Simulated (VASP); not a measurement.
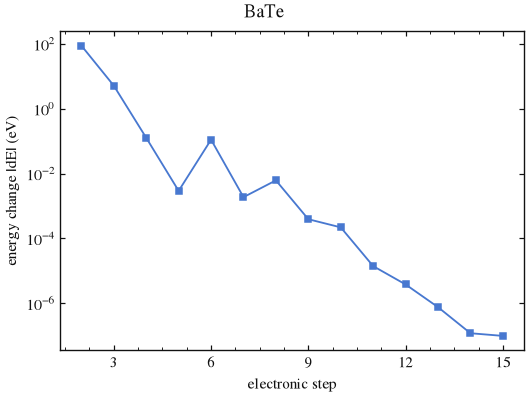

The plot shows the electronic steps of a calculation: energy change |dE|.

BaTe (2 atoms in the cell), run with VASP.

INCAR
```
ENCUT = 520.000000
SIGMA = 0.020000
EDIFF = 1.00e-07
GGA = PE
PREC = Accurate
IBRION = -1
ISIF = 2
ISMEAR = -1
NBANDS = 15
NSW = 0
LASPH = .TRUE.
LCHARG = .FALSE.
LWAVE = .FALSE.
LREAL = .FALSE.
NELM = 87
```

KPOINTS
```
KPOINTS created by Atomic Simulation Environment
0
Monkhorst-Pack
6 6 6
0 0 0
```

POSCAR
```
Ba Te
 1.0000000000000000
     0.0000000000000000    3.5323793129999999    3.5323793129999999
     3.4366518336000000    0.0000000000000000    3.5323793129999999
     3.4366518336000000    3.5323793129999999    0.0000000000000000
 Ba  Te
   1   1
Cartesian
  0.0000000000000000  0.0000000000000000  0.0000000000000000
  3.4366518336000000  3.5323793129999994  3.5323793129999994
```

### How did this run end?

It converged, after 15 steps. The energy change falls unevenly and jumps up by a factor of two or more twice on the way down, most sharply at step 6 (by a factor of about 40). The jump at step 6 comes where the charge density, held fixed for the first 5 steps, starts to be updated.

### What is the energy change at the start and at the end?

It starts near 90 and ends near 10⁻⁷ eV.

Timing: the VASP run behind this (2 atoms in its input) took 81 s of wall time on one MPI rank of Intel Xeon Platinum 8488C. Command: `mpirun -np 1 vasp_std`. The host was shared with other jobs, which can slow a run.
